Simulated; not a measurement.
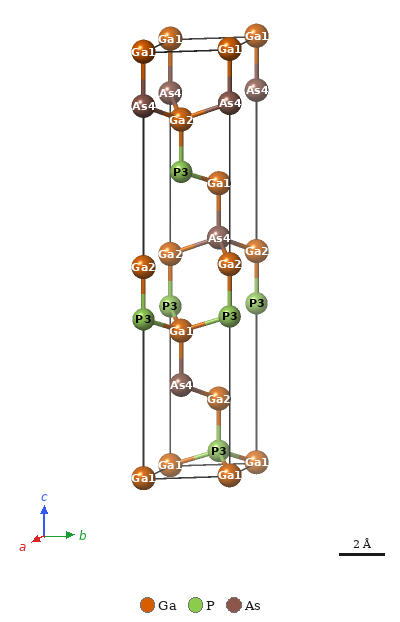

The structure (ball-and-stick view of the cell 3 times as large as that of the calculation, set on its symmetry axes, seen slightly off an axis; atoms are numbered from 1 in the order of the input).

## Single-point calculation, with input and output: Ga₂AsP

The run: single-point calculation of Ga₂AsP (R3m, 4 atoms in the cell). Method and program: DFT r2SCAN, scalar-relativistic, plane waves, PAW; levels and slopes on a dense k mesh at the converged density, no spin polarisation.

The structure derives from a Materials Project entry. Figures and captions count atoms from 1; the log counts them from 0 in places.

Input
```yaml
crystal:
  lattice:
    - [1.96510944, 1.13455646, 6.41726487]
    - [-1.96510944, 1.13455646, 6.41726487]
    - [0.0, -2.26911293, 6.41726487]
  atoms:
    - { symbol: Ga, position: [0.0024443, 0.0024443, 0.0024443] }
    - { symbol: Ga, position: [0.49750896, 0.49750896, 0.49750896] }
    - { symbol: P, position: [0.37498022, 0.37498022, 0.37498022] }
    - { symbol: As, position: [0.87506653, 0.87506653, 0.87506653] }
basis:
  ecutwfc: 500
kpoints:
  mp_grid: { grid: [12, 12, 12] }
hamiltonian:
  xc: r2scan
scf:
  occupations: { method: gaussian, width: 0.05 }
output:
  forces: true
  eigenvalues: true
  eigenstates:
    nscf_kmesh: { grid: [18, 18, 18] }
    top_band: c6
    de_dk: true
    localisation: true
  stress: true
checkpoint:
  write: ck
  compress: false
  write_wavefunctions: false
  write_every: 100000
```

Run on 1 thread of Arm Neoverse N1, 54 GiB of memory available, shared host.

Launched with:
```bash
dft run input.yaml --threads 1 --pin off --max-ram 3072MiB --backend cpu --events-out ev --progress --plain --runs-dir out
```

Log
```
basis.fft_grid_basis auto: the FFT boxes are laid along the combinations [[1, 0, -1], [0, 1, -1], [0, 0, 1]] of the cell's own vectors, 3.930, 3.930 and 6.807 Å long. The dense box has 30×30×50 points. Along the cell's own vectors, as sized, it would have 50×50×50, 2.78 times as many. Of the 6 symmetry operations that the crystal satisfies within crystal.symmetry.tolerance (time reversal apart; of a slab, those that keep its plane) the dense box along the cell's own vectors carries 6, and the one as laid loses 4 of those. basis.fft_grid_basis: typed keeps the cell's own vectors: state it where this run's energies or levels are differenced outside the engine with another run's, or held beside a run that keeps those vectors.
band count auto-derived: 29 (N_el = 46.0; filled up to band 23; 28 without output.topological_invariants, output.pair_interaction, output.eigenstates.de_dk, output.active_space.bands or, under a hybrid functional, output.transmission)
Engine: dft, aarch64-unknown-linux-gnu
Pseudopotentials: kind: paw
Pseudopotential: Ga, paw, valence charge 13, recommended cutoff 500 eV (meta_gga), Ga.paw
Pseudopotential: P, paw, valence charge 5, recommended cutoff 500 eV (meta_gga), P.paw
Pseudopotential: As, paw, valence charge 15, recommended cutoff 500 eV (meta_gga), As.paw
Functional definition: r2SCAN
  parameter k0 = 0.174
  parameter k1 = 0.065
  parameter a1 = 4.9479
  exchange = r2scan_x(k0 = k0, k1 = k1, a1 = a1)
  correlation = r2scan_c
Crystal: 4 atoms, lattice volume = 85.845 Å³
Basis set: ecut = 500 eV, 2135 PW (Γ), FFT grids on a1−a3, a2−a3, a3, exchange–correlation on 120×120×200 points (64 copies of the dense FFT grid, shifted against one another)
Bands: 29, of which v1, the nominal top of the filled ones, is band 23 counted from 1 (22 counted from 0)
Symmetry: 6 space group operations
Space group: R3m (ITA 160), of the structure as read, at distance tolerance 4.4e-5 Å
k-points: 189 of 1728 (time reversal used)
Non-local potential: Ga, projectors of the file, l = 0: 2, l = 1: 2, l = 2: 3, l = 3: 1
Non-local potential: P, projectors of the file, l = 0: 2, l = 1: 2, l = 2: 2
Non-local potential: As, projectors of the file, l = 0: 2, l = 1: 2, l = 2: 3, l = 3: 1
PAW form: soft (Blöchl's): semilocal exchange-correlation on the pseudo side does not see the compensation charge
PAW frozen core: Ga, regenerated for the run's functional (the file was generated under x = pbe(κ = 0.804, μ = 0.2195149727645171), c = pbe(β = 0.06672455060314922))
PAW frozen core: P, regenerated for the run's functional (the file was generated under x = pbe(κ = 0.804, μ = 0.2195149727645171), c = pbe(β = 0.06672455060314922))
PAW frozen core: As, regenerated for the run's functional (the file was generated under x = pbe(κ = 0.804, μ = 0.2195149727645171), c = pbe(β = 0.06672455060314922))
PAW one-centre angular grid: Ga, 590 points (default); XC on 160 Gauss nodes
PAW one-centre angular grid: P, 302 points (default); XC on 160 Gauss nodes
PAW one-centre angular grid: As, 590 points (default); XC on 160 Gauss nodes
Initial density: superposition of atomic densities (neutral atoms: chi_scale 0, normalization atom), corrected by the library's trained network
Initial wavefunctions: pseudopotential atomic-orbital guess
Functional: x = r2scan, c = r2scan; τ floored in thin density (d = 2e-4 eV/Å³)
SCF iter   1: F=—  HF=-13206.188000 eV  |F-HF|=—  |Δ(HF+E_count)|=         —  Δρ=8.48e-3  dr2=3.68e-2  dr2_τ=1.13e-2  ethr=1.77e-3  ⟨swp⟩=6.6  Hψ=24960  notcnv=0
preconditioner: auto → Resta (q_TF=auto, 2.459 Å⁻¹)  ε∞=3.4  [insulator: Δε(μ)=1.465 eV  Ē_g=15.519 eV  σ=0.050 eV  W_gap=1.00  n_scr=22 (ndim 8)  ℏωp=24.0 eV  f_vac=0.043  D(μ)=0.00/eV (n_scr^D=0)  ε∞_Penn≈3.4]
SCF iter   2: F=—  HF=-13206.204312 eV  |F-HF|=—  |Δ(HF+E_count)|=   1.63e-2  Δρ=1.96e-3  dr2=2.60e-3  dr2_τ=1.58e-4  ethr=8.01e-5  ⟨swp⟩=2.6  Hψ=12430  notcnv=0  defer=269
SCF iter   3: F=—  HF=-13206.203422 eV  |F-HF|=—  |Δ(HF+E_count)|=   8.90e-4  Δρ=1.82e-3  dr2=1.35e-3  dr2_τ=1.78e-5  ethr=5.66e-6  ⟨swp⟩=2.0  Hψ=8650  notcnv=0  defer=269
SCF iter   4: F=—  HF=-13206.203596 eV  |F-HF|=—  |Δ(HF+E_count)|=   1.74e-4  Δρ=3.57e-4  dr2=9.54e-5  dr2_τ=1.66e-6  ethr=2.94e-6  ⟨swp⟩=2.2  Hψ=9595  notcnv=0  defer=269
SCF iter   5: F=—  HF=-13206.203597 eV  |F-HF|=—  |Δ(HF+E_count)|=   1.17e-6  Δρ=8.86e-5  dr2=7.97e-6  dr2_τ=2.23e-7  ethr=2.07e-7  ⟨swp⟩=2.0  Hψ=9562  notcnv=0  defer=269
SCF iter   6: F=—  HF=-13206.203600 eV  |F-HF|=—  |Δ(HF+E_count)|=   2.31e-6  Δρ=3.81e-5  dr2=1.75e-6  dr2_τ=4.09e-8  ethr=1.73e-8  ⟨swp⟩=2.0  Hψ=9567  notcnv=0  defer=269
SCF iter   7: F=—  HF=-13206.203600 eV  |F-HF|=—  |Δ(HF+E_count)|=   4.40e-7  Δρ=6.37e-6  dr2=5.10e-8  dr2_τ=1.27e-9  ethr=3.80e-9  ⟨swp⟩=2.0  Hψ=6775  notcnv=0  defer=269
SCF iter   8: F=—  HF=-13206.203600 eV  |F-HF|=—  |Δ(HF+E_count)|=   2.23e-8  Δρ=1.73e-6  dr2=2.93e-9  dr2_τ=1.62e-10  ethr=1.11e-10  ⟨swp⟩=2.1  Hψ=9868  notcnv=0  defer=269
SCF iter   9: F=—  HF=-13206.203600 eV  |F-HF|=—  |Δ(HF+E_count)|=   1.18e-9  Δρ=7.42e-7  dr2=3.86e-10  dr2_τ=4.44e-12  ethr=6.36e-12  ⟨swp⟩=2.0  Hψ=8668  notcnv=0  defer=269
SCF iter  10: F=—  HF=-13206.203600 eV  |F-HF|=—  |Δ(HF+E_count)|=  2.00e-10  Δρ=3.62e-7  dr2=8.27e-11  dr2_τ=1.63e-12  ethr=1.00e-12  ⟨swp⟩=2.0  Hψ=8677  notcnv=0  defer=269
SCF iter  11: F=-13206.203600 eV  HF=-13206.203600 eV  |F-HF|=9.09e-12  |Δ(HF+E_count)|=  4.91e-11  Δρ=9.54e-8  dr2=6.90e-12  dr2_τ=8.09e-14  ethr=1.00e-12  ⟨swp⟩=10.5  Hψ=32005  notcnv=0
SCF 1 converged in 11 iterations: F = -13206.203600 eV  dr2 = 6.90e-12
  greatest PAW one-centre occupation: 0.999 electrons in one spin orbital (limit 2), on the As atom at site 3 (counted from 0), in its partial waves of l = 2
```

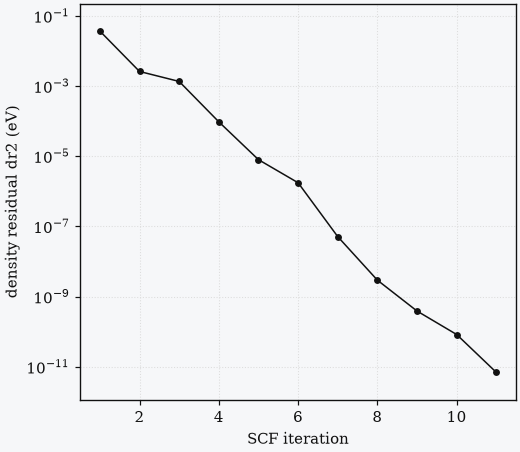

Convergence of the self-consistent field: density residual dr2 against the SCF iteration. The residual falls at every step.

```
NSCF: frozen V_eff on 580 k-points
SCF converged after 11 iterations
Free energy (F): -13206.203600 eV
Harris-Foulkes:  -13206.203600 eV  (|F-HF|=9.09e-12)
Internal energy: -13206.203600 eV  (E = F + TS)
E sigma→0 (E₀):  -13206.203600 eV
Fermi energy:    8.234373 eV
--- Per-component energies (eV) ---
  E_band       = -401.848490
  E_kinetic    = 403.804498
  E_local      = -6392.872571  (includes V_loc(G=0)·N_el)
  E_nonlocal   = 217.472547
  E_hartree    = 3131.770348
  E_xc         = -257.502793
  E_vxc        = -268.616182  (∫ρ·V_xc dr)
  E_paw        = -6431.847430  (= ΣΔE_a)
  E_vpaw       = -638.700360  (= ΣTr[D̂ρ^β])
  E_aug_tail   = -0.000093  (compensation charges beyond the density's cutoff)
  E_vtau       = 13.523009  (kinetic-family band-sum trace: ∫τ·v_τ [+ j·A + Jᵃ·Aᵃ] dr)
  E_ewald      = -3874.173717
  E_core_change = -2.854390  (= ΣΔE_core)
  E_smearing   = -0.000000  (= −TS)
  E_closure    = 0.000000  (closes the sum)
  Σ components = -13206.203600   (vs F -13206.203600, Δ=0.00e0)
--- Forces (eV/Å), atoms counted from 1 ---
  atom   1  Ga     0.00000000     0.00000000    -0.01250961
  atom   2  Ga     0.00000000    -0.00000000     0.01030842
  atom   3  P     -0.00000000     0.00000000    -0.01483726
  atom   4  As    -0.00000000    -0.00000000     0.01703645
  max |Σ_I F_I| component: 2.00e-6 eV/Å
--- Stress (GPa, compression-positive) ---
       -0.006854       0.000000       0.000000
        0.000000      -0.006854      -0.000000
        0.000000      -0.000000       0.078126
  P = ⅓ Tr σ = 0.0215 GPa (0.215 kbar)
--- Band table (eV; the first three rows and the last of 189) ---
  k-point 0: bands = ["-28.1597", "-28.1570", "-28.1570", "-28.1443", "-28.1443", "-7.8300", "-7.7607", "-7.7607", "-7.6790", "-7.6790", "-7.6550", "-7.6009", "-7.6009", "-7.5169", "-7.5169", "-5.6862", "-3.6729", "0.5963", "6.1577", "6.1577", "7.3986", "7.5028", "7.5028", "8.9648", "9.1845", "11.4722", "11.4722", "11.5703", "12.4743"]
  k-point 1: bands = ["-28.1597", "-28.1570", "-28.1569", "-28.1443", "-28.1442", "-7.8302", "-7.7639", "-7.7583", "-7.6802", "-7.6784", "-7.6545", "-7.6033", "-7.5989", "-7.5183", "-7.5169", "-5.6029", "-3.6177", "0.6492", "5.5669", "6.0556", "6.6466", "7.2552", "7.2992", "9.5276", "9.8185", "11.3884", "11.7573", "11.8320", "12.3440"]
  k-point 2: bands = ["-28.1595", "-28.1571", "-28.1568", "-28.1444", "-28.1440", "-7.8319", "-7.7715", "-7.7521", "-7.6830", "-7.6765", "-7.6559", "-7.6064", "-7.5933", "-7.5218", "-7.5166", "-5.3587", "-3.4615", "0.7833", "4.5055", "5.3031", "5.8058", "6.8384", "6.8513", "10.1609", "10.4911", "11.2877", "12.2887", "12.4445", "12.8560"]
  k-point 188: bands = ["-28.1597", "-28.1570", "-28.1570", "-28.1443", "-28.1443", "-7.8213", "-7.7591", "-7.7591", "-7.6766", "-7.6766", "-7.6722", "-7.6044", "-7.6044", "-7.5176", "-7.5176", "-5.0355", "-4.7803", "3.1953", "3.4881", "6.4111", "6.4111", "7.0319", "7.0319", "9.3436", "9.8416", "12.1696", "12.1696", "12.6783", "12.6783"]
--- Fermi surface from the table of eigenstates not read: on its mesh, or on one of the eight of every second point, the electrons fill whole bands (an insulator's do; a metal wants a denser output.eigenstates.nscf_kmesh) ---
```

Key numbers

| quantity | value |
| --- | --- |
| outcome | converged |
| space group (tolerance 0.01 Å) | R3m (160) |
| electrons treated | 46 |
| free energy | −13206.2036 eV |
| Fermi energy | 8.234 eV |
| gap on the k-point mesh | 1.46 eV |
| pressure | 0.02 GPa |
| largest force (length of the vector) | 0.017 eV/Å |
| wall time | 11 min |
| peak memory | 1.1 GiB |
